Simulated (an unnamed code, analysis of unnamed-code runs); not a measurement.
## Preparing Li9S3N (Pm-3m) as a host crystal

Aim: the runs on the perfect crystal Li9S3N (Pm-3m) that a defect calculation needs first.

Program: the unnamed code. Level of theory: plane-wave PAW DFT, PBEsol; single point of the host's primitive cell on a dense mesh, in the first sound run; inputs show where later runs differ. Results are calculated unless marked as measured.

## 1. The structure

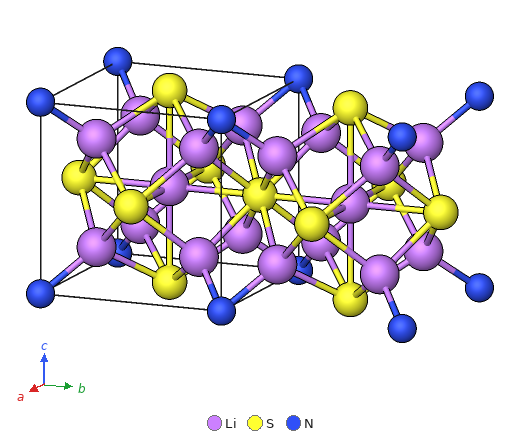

The starting structure, seen slightly off an axis (lithium purple, sulfur yellow, nitrogen blue). 1×2×1 cells are drawn. Some periodic images of atoms are drawn too.

## 2. Primitive cell on a dense mesh

A dense mesh gives the host's converged energy, against which the supercell's sampling is tested.

Contents of dense/input.yaml:

```yaml
crystal:
  lattice:
    - [5.4547280184, 0.0, 0.0]
    - [0.0, 5.4547280184, 0.0]
    - [0.0, 0.0, 5.4547280184]
  atoms:
    - { symbol: Li, position: [0.7830372633, 0.2169627367, 0.7830372633] }
    - { symbol: Li, position: [0.2169627367, 0.2169627367, 0.2169627367] }
    - { symbol: Li, position: [0.7830372633, 0.7830372633, 0.7830372633] }
    - { symbol: Li, position: [0.2169627367, 0.7830372633, 0.2169627367] }
    - { symbol: Li, position: [0.7830372633, 0.2169627367, 0.2169627367] }
    - { symbol: Li, position: [0.7830372633, 0.7830372633, 0.2169627367] }
    - { symbol: Li, position: [0.5, 0.5, 0.5] }
    - { symbol: Li, position: [0.2169627367, 0.7830372633, 0.7830372633] }
    - { symbol: Li, position: [0.2169627367, 0.2169627367, 0.7830372633] }
    - { symbol: S, position: [0.5, 0.5, 0.0] }
    - { symbol: S, position: [0.0, 0.5, 0.5] }
    - { symbol: S, position: [0.5, 0.0, 0.5] }
    - { symbol: "N", position: [0.0, 0.0, 0.0] }
basis:
  ecutwfc: 420
  xc_grid: 2
hamiltonian:
  xc: pbesol
kpoints:
  mp_grid: { grid: [5, 5, 5] }
scf:
  occupations: { method: fermi_dirac, width: 0.01 }
  max_iter: 80
```

On the command line:

```bash
> dft run input.yaml --threads 4 --pin off --max-ram 7536MiB --backend cpu --events-out ev --progress --plain --runs-dir out
```

Numbers of over 12 decimals in the logs are rounded to 6 here.

The log of the run:

```text
Engine: dft, x86_64-unknown-linux-gnu
Pseudopotentials: kind: paw
Pseudopotential: Li, paw, valence charge 3, recommended cutoff 420 eV (normal), Li.paw
Pseudopotential: S, paw, valence charge 6, recommended cutoff 420 eV (normal), S.paw
Pseudopotential: N, paw, valence charge 5, recommended cutoff 420 eV (normal), N.paw
Functional definition: PBEsol
  exchange = pbesol_x
  correlation = pbesol_c
Crystal: 13 atoms, lattice volume = 162.300 Å³
Basis set: ecut = 420 eV, 3191 PW (Γ), exchange–correlation on 80×80×80 points (8 copies of the dense FFT grid, shifted against one another)
Bands: 38, of which v1, the nominal top of the filled ones, is band 25 counted from 1 (24 counted from 0)
Symmetry: 48 space group operations
Space group: Pm-3m (ITA 221), of the structure as read, at distance tolerance 5.5e-5 Å
k-points: 10 of 125
Non-local potential: Li, projectors of the file, l = 0: 3, l = 1: 2, l = 2: 1
Non-local potential: S, projectors of the file, l = 0: 2, l = 1: 2, l = 2: 2
Non-local potential: N, projectors of the file, l = 0: 2, l = 1: 2, l = 2: 1
PAW form: soft (Blöchl's): semilocal exchange-correlation on the pseudo side does not see the compensation charge
PAW frozen core: S, regenerated for the run's functional, and the local potential with it (the file was generated under x = pbe(κ = 0.804, μ = 0.219515), c = pbe(β = 0.066725))
PAW frozen core: N, regenerated for the run's functional, and the local potential with it (the file was generated under x = pbe(κ = 0.804, μ = 0.219515), c = pbe(β = 0.066725))
PAW one-centre angular grid: Li, 110 points (default); XC on 64 Gauss nodes
PAW one-centre angular grid: S, 110 points (default); XC on 64 Gauss nodes
PAW one-centre angular grid: N, 110 points (default); XC on 64 Gauss nodes
Initial density: superposition of atomic densities (neutral atoms: chi_scale 0, normalization atom), corrected by the library's trained network
Initial wavefunctions: pseudopotential atomic-orbital guess
Functional: x = pbesol(κ = 0.804, μ = 0.123457), c = pbesol(β = 0.046)
SCF iter   1: F=—  HF=-4874.027602 eV  |F-HF|=—  |Δ(HF+E_count)|=         —  Δρ=5.75e-3  dr2=7.21e-2  ethr=1.77e-3  ⟨swp⟩=8.9  Hψ=2112  notcnv=0  defer=4
preconditioner: auto → Resta (q_TF=auto, 2.242 Å⁻¹)  ε∞=3.5  [insulator: Δε(μ)=2.255 eV  Ē_g=10.339 eV  σ=0.010 eV  W_gap=1.00  n_scr=26 (ndim 8)  ℏωp=16.5 eV  f_vac=0.000  D(μ)=0.00/eV (n_scr^D=0)  ε∞_Penn≈3.5]
SCF iter   2: F=—  HF=-4874.007652 eV  |F-HF|=—  |Δ(HF+E_count)|=   1.99e-2  Δρ=2.21e-3  dr2=1.22e-2  ethr=1.44e-4  ⟨swp⟩=2.0  Hψ=527  notcnv=0  defer=64
SCF iter   3: F=—  HF=-4874.003946 eV  |F-HF|=—  |Δ(HF+E_count)|=   3.71e-3  Δρ=4.28e-4  dr2=4.78e-4  ethr=2.43e-5  ⟨swp⟩=2.0  Hψ=465  notcnv=0  defer=13
automatic band count: iteration 3 solves 31 bands in place of 38: the levels show a gap, and the empty bands left out lie too high to hold charge; the band table lists the bands solved (type scf.n_extra_bands for more)
SCF iter   4: F=—  HF=-4874.003856 eV  |F-HF|=—  |Δ(HF+E_count)|=   9.03e-5  Δρ=8.03e-5  dr2=2.10e-5  ethr=9.56e-7  ⟨swp⟩=2.2  Hψ=461  notcnv=0  defer=13
SCF iter   5: F=—  HF=-4874.003882 eV  |F-HF|=—  |Δ(HF+E_count)|=   2.59e-5  Δρ=1.66e-5  dr2=6.30e-7  ethr=4.19e-8  ⟨swp⟩=2.0  Hψ=517  notcnv=0  defer=13
SCF iter   6: F=-4874.003882 eV  HF=-4874.003882 eV  |F-HF|=1.38e-9  |Δ(HF+E_count)|=   8.77e-9  Δρ=2.18e-6  dr2=6.51e-9  ethr=3.25e-10  ⟨swp⟩=3.0  Hψ=664  notcnv=0
SCF 1 converged in 6 iterations: F = -4874.003882 eV  dr2 = 6.51e-9
  greatest PAW one-centre occupation: 1.000 electrons in one spin orbital (limit 2), on the Li atom at site 8 (counted from 0), in its partial waves of l = 0
SCF converged after 6 iterations
Free energy (F): -4874.003882 eV
Harris-Foulkes:  -4874.003882 eV  (|F-HF|=1.38e-9)
Internal energy: -4874.003882 eV  (E = F + TS)
E sigma→0 (E₀):  -4874.003882 eV
Fermi energy:    4.869854 eV
--- Per-component energies (eV) ---
  E_band       = -743.187391
  E_kinetic    = 656.770341
  E_local      = -1589.579363  (includes V_loc(G=0)·N_el)
  E_nonlocal   = -166.897357
  E_hartree    = 483.298011
  E_xc         = -450.125752
  E_vxc        = -471.044491  (∫ρ·V_xc dr)
  E_paw        = -2051.347200  (= ΣΔE_a)
  E_vpaw       = -139.033575  (= ΣTr[D̂ρ^β])
  E_aug_tail   = 0.000258  (compensation charges beyond the density's cutoff)
  E_ewald      = -1756.336767
  E_core_change = 0.213947  (= ΣΔE_core)
  E_smearing   = -0.000000  (= −TS)
  E_closure    = -0.000000  (closes the sum)
  Σ components = -4874.003882   (vs F -4874.003882, Δ=0.00e0)
```

It took 5.7 s on 4 threads of Intel Xeon Platinum 8259CL at 2.50GHz (Skylake/Cascade Lake), shared host; peak memory 0.54 GiB; 8.2 s of CPU time.

## 3. Self-consistent run

This step: plane-wave PAW DFT, PBEsol; single point of the defect-free supercell, a test of its k-points (unnamed code).

System of this step: Li9S3N (Pm-3m). The structure is cubic, space group Pm-3m (No. 221). The conventional cell has a = 5.455 Å, b = 5.455 Å, c = 5.455 Å, α = 90.00°, β = 90.00°, γ = 90.00°. Nearest to Li lie 1 N at 2.05 Å and 3 Li at 2.37 Å and 3 S at 2.48 Å. Nearest to Li lie 8 Li at 2.67 Å and 6 S at 2.73 Å. Nearest to S lie 10 Li at 2.48 to 2.73 Å. N has 8 Li at 2.05 Å nearest. Farther neighbours and most contacts between anions are not listed.

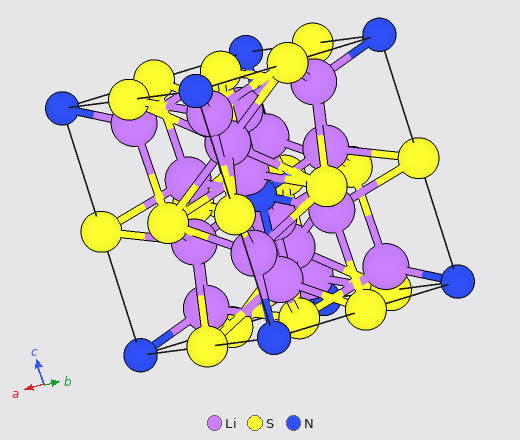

The cell of this step (lithium purple, sulfur yellow, nitrogen blue). Some periodic images of atoms are drawn too.

Contents of pristine.sampling/input.yaml:

```yaml
crystal:
  lattice:
    - [0.0, 5.4547280184, 5.4547280184]
    - [5.4547280184, 0.0, 5.4547280184]
    - [5.4547280184, 5.4547280184, 0.0]
  atoms:
    - { symbol: Li, position: [0.1084813683, 0.674555895, 0.1084813683] }
    - { symbol: Li, position: [0.6084813683, 0.174555895, 0.6084813683] }
    - { symbol: Li, position: [0.1084813683, 0.1084813683, 0.1084813683] }
    - { symbol: Li, position: [0.6084813683, 0.6084813683, 0.6084813683] }
    - { symbol: Li, position: [0.3915186317, 0.3915186317, 0.3915186317] }
    - { symbol: Li, position: [0.8915186317, 0.8915186317, 0.8915186317] }
    - { symbol: Li, position: [0.3915186317, 0.825444105, 0.3915186317] }
    - { symbol: Li, position: [0.8915186317, 0.325444105, 0.8915186317] }
    - { symbol: Li, position: [0.325444105, 0.8915186317, 0.8915186317] }
    - { symbol: Li, position: [0.825444105, 0.3915186317, 0.3915186317] }
    - { symbol: Li, position: [0.1084813683, 0.1084813683, 0.674555895] }
    - { symbol: Li, position: [0.6084813683, 0.6084813683, 0.174555895] }
    - { symbol: Li, position: [0.25, 0.25, 0.25] }
    - { symbol: Li, position: [0.75, 0.75, 0.75] }
    - { symbol: Li, position: [0.174555895, 0.6084813683, 0.6084813683] }
    - { symbol: Li, position: [0.674555895, 0.1084813683, 0.1084813683] }
    - { symbol: Li, position: [0.3915186317, 0.3915186317, 0.825444105] }
    - { symbol: Li, position: [0.8915186317, 0.8915186317, 0.325444105] }
    - { symbol: S, position: [0.0, 0.0, 0.5] }
    - { symbol: S, position: [0.5, 0.5, 0.0] }
    - { symbol: S, position: [0.0, 0.5, 0.5] }
    - { symbol: S, position: [0.5, 0.0, 0.0] }
    - { symbol: S, position: [0.0, 0.5, 0.0] }
    - { symbol: S, position: [0.5, 0.0, 0.5] }
    - { symbol: "N", position: [0.0, 0.0, 0.0] }
    - { symbol: "N", position: [0.5, 0.5, 0.5] }
basis:
  ecutwfc: 420
  xc_grid: 2
hamiltonian:
  xc: pbesol
kpoints:
  mp_grid: { grid: [1, 1, 1] }
scf:
  occupations: { method: fermi_dirac, width: 0.01 }
  max_iter: 80
```

The log of the run:

```text
[...]
Crystal: 26 atoms, lattice volume = 324.601 Å³
Basis set: ecut = 420 eV, 6375 PW (Γ), exchange–correlation on 108×108×108 points (8 copies of the dense FFT grid, shifted against one another)
Bands: 76, of which v1, the nominal top of the filled ones, is band 50 counted from 1 (49 counted from 0)
Symmetry: 96 space group operations
[...]
k-points: 1
[...]
SCF iter   1: F=—  HF=-9742.068715 eV  |F-HF|=—  |Δ(HF+E_count)|=         —  Δρ=8.69e-3  dr2=4.49e-1  ethr=1.77e-3  ⟨swp⟩=8.0  Hψ=384  notcnv=0  defer=9
[...]
SCF iter   7: F=-9741.936044 eV  HF=-9741.936044 eV  |F-HF|=1.46e-8  |Δ(HF+E_count)|=   3.38e-6  Δρ=3.94e-6  dr2=8.60e-8  ethr=3.25e-10  ⟨swp⟩=3.0  Hψ=133  notcnv=0
SCF 1 converged in 7 iterations: F = -9741.936044 eV  dr2 = 8.60e-8
[...]
SCF converged after 7 iterations
Free energy (F): -9741.936044 eV
[...]
Internal energy: -9741.936044 eV  (E = F + TS)
E sigma→0 (E₀):  -9741.936044 eV
Fermi energy:    5.135627 eV
[...]
```

Elapsed: 0.96 s, on 4 threads; peak memory 0.44 GiB.

This step gave:

```
energy over dense mesh : 0.2335 eV/atom
```

## 4. Defect free supercell relaxed from its symmetric sites

This cell, the one that will hold the defects, is built from the relaxed host. Its coarser k-points can move the atoms a little, so it is relaxed from the symmetric sites, as the reference for the test of stability.

This step: plane-wave PAW DFT, PBEsol; relaxation of the defect-free supercell from its symmetric sites (unnamed code).

pristine.symmetric/input.yaml, as its differences from pristine.sampling/input.yaml of step 3:

```diff
@@ -42 +42,12 @@
   max_iter: 80
+output:
+  forces: true
+relax:
+  f_tol: 0.01
+  max_steps: 60
+  escape_saddle: false
+checkpoint:
+  write: "../pristine.symmetric.run"
+  compress: false
+  write_wavefunctions: false
+  write_every: 100000
```

The log of the run:

```text
[... repeated set-up lines and file paths are left out, and long positions are rounded to six places ...]
[...]
Crystal: 26 atoms, lattice volume = 324.601 Å³
Basis set: ecut = 420 eV, 6375 PW (Γ), exchange–correlation on 108×108×108 points (8 copies of the dense FFT grid, shifted against one another)
Bands: 76, of which v1, the nominal top of the filled ones, is band 50 counted from 1 (49 counted from 0)
Symmetry: 96 space group operations
[...]
k-points: 1
[...]
SCF iter   1: F=—  HF=-9742.068717 eV  |F-HF|=—  |Δ(HF+E_count)|=         —  Δρ=8.69e-3  dr2=4.49e-1  ethr=1.77e-3  ⟨swp⟩=8.0  Hψ=385  notcnv=0  defer=9
[...]
SCF iter   7: F=-9741.936044 eV  HF=-9741.936044 eV  |F-HF|=1.43e-8  |Δ(HF+E_count)|=   3.52e-6  Δρ=3.98e-6  dr2=8.48e-8  ethr=2.50e-9  ⟨swp⟩=4.0  Hψ=181  notcnv=0
SCF 1 converged in 7 iterations: F = -9741.936044 eV  dr2 = 8.48e-8
[...]
relax step   1: F+E_penalty+E_count = -9741.93604437 eV  Δ(F+E_penalty+E_count) = +0.000e0 eV  max|allowed force component| = 5.715e-2 eV/Å  Δτ_max = 0.0000 Å  (7 SCF iters, dr2 threshold 2.50e-6 eV, accepted)
[... the SCF cycles and remarks between the steps are left out from here to the last step ...]
relax step   2: F+E_penalty+E_count = -9741.94402578 eV  Δ(F+E_penalty+E_count) = -7.981e-3 eV  max|allowed force component| = 1.379e-2 eV/Å  Δτ_max = 0.0081 Å  (5 SCF iters, dr2 threshold 2.04e-7 eV, accepted)
SCF iter   1: F=—  HF=-9741.944593 eV  |F-HF|=—  |Δ(HF+E_count)|=         —  Δρ=3.74e-4  dr2=6.35e-4  ethr=6.21e-6  ⟨swp⟩=3.0  Hψ=113  notcnv=0  defer=19
[...]
SCF iter   5: F=-9741.944514 eV  HF=-9741.944514 eV  |F-HF|=4.83e-9  |Δ(HF+E_count)|=   1.47e-7  Δρ=2.37e-6  dr2=2.27e-8  ethr=1.00e-10  ⟨swp⟩=4.0  Hψ=203  notcnv=0
SCF 3 converged in 5 iterations: F = -9741.944514 eV  dr2 = 2.27e-8
relax step   3: F+E_penalty+E_count = -9741.94451396 eV  Δ(F+E_penalty+E_count) = -4.882e-4 eV  max|allowed force component| = 4.402e-5 eV/Å  Δτ_max = 0.0025 Å  (5 SCF iters, accepted)
SCF converged after 5 iterations
Free energy (F): -9741.944514 eV
[...]
Internal energy: -9741.944514 eV  (E = F + TS)
E sigma→0 (E₀):  -9741.944514 eV
Fermi energy:    5.094761 eV
[...]
--- Forces (eV/Å), atoms counted from 1 ---
  atom   1  Li     0.00004402    -0.00004402     0.00004402
  atom   2  Li     0.00004402    -0.00004402     0.00004402
  atom   3  Li    -0.00004402    -0.00004402    -0.00004402
  atom   4  Li    -0.00004402    -0.00004402    -0.00004402
  atom   5  Li     0.00004402     0.00004402     0.00004402
  atom   6  Li     0.00004402     0.00004402     0.00004402
  atom   7  Li    -0.00004402     0.00004402    -0.00004402
  atom   8  Li    -0.00004402     0.00004402    -0.00004402
  atom   9  Li     0.00004402    -0.00004402    -0.00004402
  atom  10  Li     0.00004402    -0.00004402    -0.00004402
  atom  11  Li     0.00004402     0.00004402    -0.00004402
  atom  12  Li     0.00004402     0.00004402    -0.00004402
  atom  13  Li    -0.00000000     0.00000000    -0.00000000
  atom  14  Li    -0.00000000     0.00000000     0.00000000
  atom  15  Li    -0.00004402     0.00004402     0.00004402
  atom  16  Li    -0.00004402     0.00004402     0.00004402
  atom  17  Li    -0.00004402    -0.00004402     0.00004402
  atom  18  Li    -0.00004402    -0.00004402     0.00004402
  atom  19  S      0.00000000    -0.00000000    -0.00000000
  atom  20  S      0.00000000     0.00000000     0.00000000
  atom  21  S      0.00000000    -0.00000000     0.00000000
  atom  22  S     -0.00000000    -0.00000000    -0.00000000
  atom  23  S      0.00000000    -0.00000000    -0.00000000
  atom  24  S      0.00000000     0.00000000    -0.00000000
  atom  25  N      0.00000000    -0.00000000    -0.00000000
  atom  26  N      0.00000000    -0.00000000    -0.00000000
  max |Σ_I F_I| component: 1.83e-19 eV/Å
--- Relaxed structure (3 steps of the walk, 3 accepted, 0 SCFs on fresh bases) ---
  F+E_penalty+E_count = -9741.94451396 eV   max|allowed force component| = 4.402e-5 eV/Å
  atoms:
    - { symbol: Li, position: [0.107918, 0.676247, 0.107918] }
    - { symbol: Li, position: [0.607918, 0.176247, 0.607918] }
    - { symbol: Li, position: [0.107918, 0.107918, 0.107918] }
    - { symbol: Li, position: [0.607918, 0.607918, 0.607918] }
    - { symbol: Li, position: [0.392082, 0.392082, 0.392082] }
    - { symbol: Li, position: [0.892082, 0.892082, 0.892082] }
    - { symbol: Li, position: [0.392082, 0.823753, 0.392082] }
    - { symbol: Li, position: [0.892082, 0.323753, 0.892082] }
    - { symbol: Li, position: [0.323753, 0.892082, 0.892082] }
    - { symbol: Li, position: [0.823753, 0.392082, 0.392082] }
    - { symbol: Li, position: [0.107918, 0.107918, 0.676247] }
    - { symbol: Li, position: [0.607918, 0.607918, 0.176247] }
    - { symbol: Li, position: [0.25, 0.25, 0.25] }
    - { symbol: Li, position: [0.75, 0.75, 0.75] }
    - { symbol: Li, position: [0.176247, 0.607918, 0.607918] }
    - { symbol: Li, position: [0.676247, 0.107918, 0.107918] }
    - { symbol: Li, position: [0.392082, 0.392082, 0.823753] }
    - { symbol: Li, position: [0.892082, 0.892082, 0.323753] }
    - { symbol: S, position: [0, 0, 0.5] }
    - { symbol: S, position: [0.5, 0.5, 0.0] }
    - { symbol: S, position: [0.0, 0.5, 0.5] }
    - { symbol: S, position: [0.5, 0.0, 0.0] }
    - { symbol: S, position: [0.0, 0.5, 0.0] }
    - { symbol: S, position: [0.5, 0.0, 0.5] }
    - { symbol: N, position: [0, 0, 0] }
    - { symbol: N, position: [0.5, 0.5, 0.5] }
```

Run time: 2.5 s. Hardware: 4 threads; peak memory 0.47 GiB.

The steps of the relaxation:

```tsv
step	energy less that of the first step (eV)	largest force component (eV/Å)
1	0.0000	0.0571
2	-0.0080	0.0138
3	-0.0085	0.0000
```

The run keeps the 96 symmetry operations that it works with, so distortions that break them were not tested.

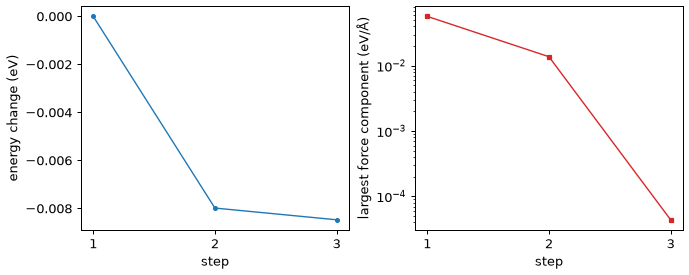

Energy and largest force along the relaxation.

The atoms that moved most (Å):

```tsv
atom	dx	dy	dz	length
Li7	-0.006	0.006	-0.006	0.011
Li8	-0.006	0.006	-0.006	0.011
Li10	0.006	-0.006	-0.006	0.011
Li9	0.006	-0.006	-0.006	0.011
Li18	-0.006	-0.006	0.006	0.011
Li17	-0.006	-0.006	0.006	0.011
Li15	-0.006	0.006	0.006	0.011
Li12	0.006	0.006	-0.006	0.011
```

The relaxed structure:

```xyz
26
Lattice="0.0000 5.4547 5.4547 5.4547 0.0000 5.4547 5.4547 5.4547 0.0000" Properties=species:S:1:pos:R:3 pbc="T T T"
Li    4.2774    1.1773    4.2774
Li    4.2774    6.6320    4.2774
Li    1.1773    1.1773    1.1773
Li    6.6320    6.6320    6.6320
Li    4.2774    4.2774    4.2774
Li    9.7321    9.7321    9.7321
Li    6.6320    4.2774    6.6320
Li    6.6320    9.7321    6.6320
Li    9.7321    6.6320    6.6320
Li    4.2774    6.6320    6.6320
Li    4.2774    4.2774    1.1773
Li    4.2774    4.2774    6.6320
Li    2.7274    2.7274    2.7274
Li    8.1821    8.1821    8.1821
Li    6.6320    4.2774    4.2774
Li    1.1773    4.2774    4.2774
Li    6.6320    6.6320    4.2774
Li    6.6320    6.6320    9.7321
S     2.7274    2.7274    0.0000
S     2.7274    2.7274    5.4547
S     5.4547    2.7274    2.7274
S     0.0000    2.7274    2.7274
S     2.7274    0.0000    2.7274
S     2.7274    5.4547    2.7274
N     0.0000    0.0000    0.0000
N     5.4547    5.4547    5.4547
```

The relaxation ends 0.3 meV an atom lower, with a largest force component of 4.4e-5 eV/Å.

[end of part 1 of 2]

[Logs are printed without paths, hosts, clocks, repeated set-up lines and the standing remarks that a program may print on its own settings, such as how far it seeks lower states.]

[Hosts, paths, dates, database ids (printed as entryN), source tags and the programs' standing remarks are cut or masked in the printed files.]

[Runs of the host that timed out are not shown.]

[For some hosts the program warned that the k-mesh of the response run may be too coarse for force constants and the static dielectric constant; such warnings are not always shown.]
